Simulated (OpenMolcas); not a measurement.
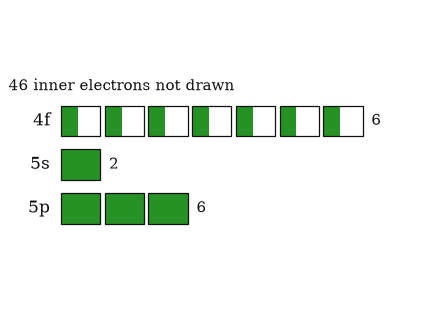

The outer shells of the leading configuration of the lowest level: a box for each of the 2l + 1 orbitals, shaded by the share of the shell that is filled, with the electron count at the right.

**Eu³⁺: multiconfigurational calculation (part 1 of 2)**

Eu³⁺, among 6 point charges of −0.5 e at 2.56 Å, trigonal antiprism (D3d), axial distortion 1.01, whose field is part of the energies. Computed at this level: state-averaged CASSCF, active space 6 electrons in the shell 4f, basis ANO-RCC-VDZP, DKH2 scalar Hamiltonian, spin-orbit coupling by RASSI with atomic mean-field integrals (OpenMolcas).

### The input
```
&GATEWAY
Coord
1

Eu 0.0 0.0 0.0
Basis=ANO-RCC-VDZP
Group=XYZ
NoMove
AngMom=0.0 0.0 0.0
AMFI
XField
3 Angstrom 0
0.000000 2.104255 1.457981 -0.500000
1.822339 -1.052128 1.457981 -0.500000
1.822339 1.052128 -1.457981 -0.500000
&SEWARD
&RASSCF
FileOrb=start.orb
Symmetry=1
Spin=7
nActEl=6 0 0
Inactive=15 12
Ras2=0 7
CIRoot=7 7 1
SDav=7
CIMx=300
Iter=120 100
PrWF=0.3
OrbListing=Nothing
MaxOrb=0
>>> COPY $Project.JobIph JOB001
&RASSCF
FileOrb=start.orb
Symmetry=1
Spin=5
nActEl=6 0 0
Inactive=15 12
Ras2=0 7
CIRoot=140 140 1
SDav=140
CIMx=300
Iter=120 100
PrWF=0.3
OrbListing=Nothing
MaxOrb=0
CIOnly
>>> COPY $Project.JobIph JOB002
&RASSCF
FileOrb=start.orb
Symmetry=1
Spin=3
nActEl=6 0 0
Inactive=15 12
Ras2=0 7
CIRoot=162 162 1
SDav=588
CIMx=300
Iter=120 100
PrWF=0.3
OrbListing=Nothing
MaxOrb=0
CIOnly
>>> COPY $Project.JobIph JOB003
&RASSI
NrOfJobIphs=3 7 77 3
1 2 3 4 5 6 7
1 2 3 4 5 6 7 8 9 10 11 12 13 14 15 16 17 18 19 20 21 22 23 24 25 26 27
28 29 30 31 32 33 34 35 36 37 38 39 40 41 42 43 44 45 46 47 48 49 50 51
52 53 54 55 56 57 58 59 60 61 62 63 64 65 66 67 68 69 70 71 72 73 74 75
76 77
1 2 3
IphNames
JOB001
JOB002
JOB003
EJob
SpinOrbit
DIPRint=1.0
SOCoupling=1000.0
Subsets=2
Property=9
'ANGMOM' 1 'ANGMOM' 2 'ANGMOM' 3 'MLTPL  1' 1 'MLTPL  1' 2 'MLTPL  1' 3
'AMFI' 1 'AMFI' 2 'AMFI' 3
SOProperty=3
'ANGMOM' 1 'ANGMOM' 2 'ANGMOM' 3
```

The file start.orb holds starting orbitals from an earlier step. A driver script formed the levels outside the program, from RASSI's spin-orbit matrix and the active-space energies, averaged over the components of each term or state.

Hardware: 1 thread of Arm Neoverse V1, 24 GiB of memory available, shared host.

Command:
```bash
OMP_NUM_THREADS=1 MOLCAS_MEM=2252 MOLCAS_PROJECT=a pymolcas a.inp > a.log  # once for each step of the input, in one work folder
```

### The program's output (extracts)
```
--- SEWARD ---
Basis set label: EU.ANO-RCC...7S6P4D2F1G.

      Electronic valence basis set:
      ------------------
      Associated Effective Charge  63.000000 au
      Associated Actual Charge     63.000000 au
      Nuclear Model: Point charge

      Shell  nPrim  nBasis  Cartesian Spherical Contaminant
         s      25       7        X
         p      22       6        X
         d      15       4                 X
         f      11       2                 X
         g       4       1                 X
                  Relativistic Douglas-Kroll-Hess integrals:
                    - DKH order of Hamiltonian: 2
                    - DKH order of Properties : 0
                  Atomic mean-field integrals
--- RASSCF ---
Wave function specifications:
      -----------------------------

      Number of closed shell electrons          54
      Number of electrons in active shells       6
      Max number of holes in RAS1 space          0
      Max nr of electrons in RAS3 space          0
      Number of inactive orbitals               27
      Number of active orbitals                  7
      Number of secondary orbitals              34
      Spin quantum number                      3.0
      State symmetry                             1
Orbital specifications:
      -----------------------

      Symmetry species                           1   2
                                                ag  au
      Frozen orbitals                            0   0
      Inactive orbitals                         15  12
      Active orbitals                            0   7
      RAS1 orbitals                              0   0
      RAS2 orbitals                              0   7
      RAS3 orbitals                              0   0
      Secondary orbitals                        21  13
      Deleted orbitals                           0   0
      Number of basis functions                 36  32
      Number of CSFs                             7
      Number of root(s) required                 7
      Iter CI   SX   CI       RASSCF       Energy    max ROT     max BLB   max BLB  Level Ln srch  Step   QN
          iter iter root      energy       change     param      element    value   shift minimum  type update
 Nr of preliminary CI iterations:   1
      Total energies have been shifted. Add               -10000.00 au
        1   1    7    0  -835.22732725    0.00E+00   9.31E-02   11  24 2 -2.95E-01*  0.00   0.00    SX    NO
        2   1    8    0  -835.33469481   -1.07E-01* -7.45E-02   12  25 1 -1.48E-01*  0.19   0.00    SX    NO
        3   1    7    0  -835.36106691   -2.64E-02* -5.46E-02    9  25 2  1.07E-01*  0.00   0.00    SX    NO
        4   1    7    0  -835.37016834   -9.10E-03*  4.45E-02   10  23 2  8.09E-02*  0.12   0.00    SX    NO
        5   1    7    0  -835.37651635   -6.35E-03*  1.76E-02    9  25 2  6.43E-02*  0.00   0.56    LS   YES
        6   1    7    0  -835.38705461   -1.05E-02* -2.13E-03    9  25 2  7.06E-03*  0.01   1.11    QN   YES
        7   1    6    0  -835.38715671   -1.02E-04* -6.91E-04   18  21 2 -2.69E-04*  0.02   0.97    QN   YES
        8   1    5    0  -835.38715685   -1.43E-07* -6.63E-04   18  21 2  2.47E-04*  0.02   0.55    SX   YES
        9   1    5    0  -835.38715685    4.66E-09  -4.69E-04   18  21 2 -2.49E-04*  0.02   0.50    SX   YES
       10   1    5    0  -835.38715714   -2.95E-07* -1.35E-04   18  21 2  1.01E-04*  0.02   0.71    QN   YES
       11   1    3    0  -835.38715720   -5.86E-08* -1.29E-06   12  25 2  4.73E-07   0.02   1.00    QN   YES
       12   1    3    0  -835.38715720   -9.09E-12   6.83E-07   13  22 2  4.91E-07   0.02   0.93    QN   YES
      Convergence after 12 iterations
       13   1    3    0  -835.38715720    9.09E-12   6.83E-07   11  24 2 -3.16E-08   0.02   0.93    QN   YES
      Natural orbitals and occupation numbers for root  1
      sym 2:   1.000000   1.000000   1.000000  -0.000000   1.000000   1.000000   1.000000
      Natural orbitals and occupation numbers for root  2
      sym 2:   1.000000   1.000000   1.000000   1.000000   1.000000   0.000000   1.000000
      Natural orbitals and occupation numbers for root  3
      sym 2:   1.000000  -0.000000   1.000000   1.000000   1.000000   1.000000   1.000000
::    RASSCF root number  1 Total energy: -10835.38739797
::    RASSCF root number  2 Total energy: -10835.38736431
::    RASSCF root number  3 Total energy: -10835.38736431
::    RASSCF root number  4 Total energy: -10835.38713122
::    RASSCF root number  5 Total energy: -10835.38703335
::    RASSCF root number  6 Total energy: -10835.38703335
::    RASSCF root number  7 Total energy: -10835.38677588
--- RASSCF ---
Wave function specifications:
      -----------------------------

      Number of closed shell electrons          54
      Number of electrons in active shells       6
      Max number of holes in RAS1 space          0
      Max nr of electrons in RAS3 space          0
      Number of inactive orbitals               27
      Number of active orbitals                  7
      Number of secondary orbitals              34
      Spin quantum number                      2.0
      State symmetry                             1
Orbital specifications:
      -----------------------

      Symmetry species                           1   2
                                                ag  au
      Frozen orbitals                            0   0
      Inactive orbitals                         15  12
      Active orbitals                            0   7
      RAS1 orbitals                              0   0
      RAS2 orbitals                              0   7
      RAS3 orbitals                              0   0
      Secondary orbitals                        21  13
      Deleted orbitals                           0   0
      Number of basis functions                 36  32
      Number of CSFs                           140
      Number of root(s) required               140
      Iter CI   SX   CI       RASSCF       Energy    max ROT     max BLB   max BLB  Level Ln srch  Step   QN
          iter iter root      energy       change     param      element    value   shift minimum  type update
 Nr of preliminary CI iterations:   1
        1   1    0    0-10835.16387541    0.00E+00   0.00E+00   14  27 2 -1.71E-02*  0.00   0.00    SX    NO
      Natural orbitals and occupation numbers for root  1
      sym 2:   0.775506   0.908088   0.925054   0.910888   0.883000   0.817853   0.779610
      Natural orbitals and occupation numbers for root  2
      sym 2:   0.784684   0.782961   0.935033   0.936445   0.819324   0.864732   0.876822
      Natural orbitals and occupation numbers for root  3
      sym 2:   0.950897   0.814848   0.819761   0.828590   0.951292   0.819762   0.814849
::    RASSCF root number  1 Total energy: -10835.27660910
::    RASSCF root number  2 Total energy: -10835.27660910
::    RASSCF root number  3 Total energy: -10835.27658970
::    RASSCF root number  4 Total energy: -10835.27651615
::    RASSCF root number  5 Total energy: -10835.27651615
::    RASSCF root number  6 Total energy: -10835.26089729
::    RASSCF root number  7 Total energy: -10835.26089335
::    RASSCF root number  8 Total energy: -10835.26089335
::    RASSCF root number  9 Total energy: -10835.26086457
::    RASSCF root number 10 Total energy: -10835.26086457
::    RASSCF root number 11 Total energy: -10835.26078213
::    RASSCF root number 12 Total energy: -10835.26077547
::    RASSCF root number 13 Total energy: -10835.26077547
::    RASSCF root number 14 Total energy: -10835.26065439
::    RASSCF root number 15 Total energy: -10835.26065120
::    RASSCF root number 16 Total energy: -10835.26065120
::    RASSCF root number 17 Total energy: -10835.26039172
::    RASSCF root number 18 Total energy: -10835.26039172
::    RASSCF root number 19 Total energy: -10835.26037792
::    RASSCF root number 20 Total energy: -10835.26037792
::    RASSCF root number 21 Total energy: -10835.26037773
::    RASSCF root number 22 Total energy: -10835.26035535
::    RASSCF root number 23 Total energy: -10835.25497481
::    RASSCF root number 24 Total energy: -10835.25492478
::    RASSCF root number 25 Total energy: -10835.25491948
::    RASSCF root number 26 Total energy: -10835.25491948
::    RASSCF root number 27 Total energy: -10835.25487847
::    RASSCF root number 28 Total energy: -10835.25487847
::    RASSCF root number 29 Total energy: -10835.25472162
::    RASSCF root number 30 Total energy: -10835.25472162
--- RASSCF ---
Wave function specifications:
      -----------------------------

      Number of closed shell electrons          54
      Number of electrons in active shells       6
      Max number of holes in RAS1 space          0
      Max nr of electrons in RAS3 space          0
      Number of inactive orbitals               27
      Number of active orbitals                  7
      Number of secondary orbitals              34
      Spin quantum number                      1.0
      State symmetry                             1
Orbital specifications:
      -----------------------

      Symmetry species                           1   2
                                                ag  au
      Frozen orbitals                            0   0
      Inactive orbitals                         15  12
      Active orbitals                            0   7
      RAS1 orbitals                              0   0
      RAS2 orbitals                              0   7
      RAS3 orbitals                              0   0
      Secondary orbitals                        21  13
      Deleted orbitals                           0   0
      Number of basis functions                 36  32
      Number of CSFs                           588
      Number of root(s) required               162
      Iter CI   SX   CI       RASSCF       Energy    max ROT     max BLB   max BLB  Level Ln srch  Step   QN
          iter iter root      energy       change     param      element    value   shift minimum  type update
 Nr of preliminary CI iterations:   1
        1   1    0    0-10835.15631043    0.00E+00   0.00E+00   14  27 2 -1.81E-02*  0.00   0.00    SX    NO
      Natural orbitals and occupation numbers for root  1
      sym 2:   0.862031   0.853247   0.857692   0.850170   0.865921   0.857692   0.853248
      Natural orbitals and occupation numbers for root  2
      sym 2:   0.850743   0.853230   0.865758   0.862238   0.860395   0.851544   0.856092
      Natural orbitals and occupation numbers for root  3
      sym 2:   0.850477   0.854225   0.865923   0.859216   0.862487   0.851124   0.856549
::    RASSCF root number  1 Total energy: -10835.18316631
::    RASSCF root number  2 Total energy: -10835.18316595
::    RASSCF root number  3 Total energy: -10835.18316595
::    RASSCF root number  4 Total energy: -10835.17776228
::    RASSCF root number  5 Total energy: -10835.17776086
::    RASSCF root number  6 Total energy: -10835.17776086
::    RASSCF root number  7 Total energy: -10835.17775594
::    RASSCF root number  8 Total energy: -10835.17775594
::    RASSCF root number  9 Total energy: -10835.17774977
::    RASSCF root number 10 Total energy: -10835.17773558
::    RASSCF root number 11 Total energy: -10835.17772644
::    RASSCF root number 12 Total energy: -10835.17772644
::    RASSCF root number 13 Total energy: -10835.17771796
::    RASSCF root number 14 Total energy: -10835.17771796
::    RASSCF root number 15 Total energy: -10835.17770938
::    RASSCF root number 16 Total energy: -10835.17770718
::    RASSCF root number 17 Total energy: -10835.17767824
::    RASSCF root number 18 Total energy: -10835.17767824
::    RASSCF root number 19 Total energy: -10835.17764831
::    RASSCF root number 20 Total energy: -10835.17764831
::    RASSCF root number 21 Total energy: -10835.17764794
::    RASSCF root number 22 Total energy: -10835.17764751
::    RASSCF root number 23 Total energy: -10835.17764702
::    RASSCF root number 24 Total energy: -10835.17764702
::    RASSCF root number 25 Total energy: -10835.17758920
::    RASSCF root number 26 Total energy: -10835.17758920
::    RASSCF root number 27 Total energy: -10835.17346029
::    RASSCF root number 28 Total energy: -10835.17344937
::    RASSCF root number 29 Total energy: -10835.17344937
::    RASSCF root number 30 Total energy: -10835.17343897
```

(Continued in part 2.) Outcome of the run: converged.

Run time: the OpenMolcas run behind this took 71 s (wall time) on one thread of Arm Neoverse V1. The machine was shared with other jobs.
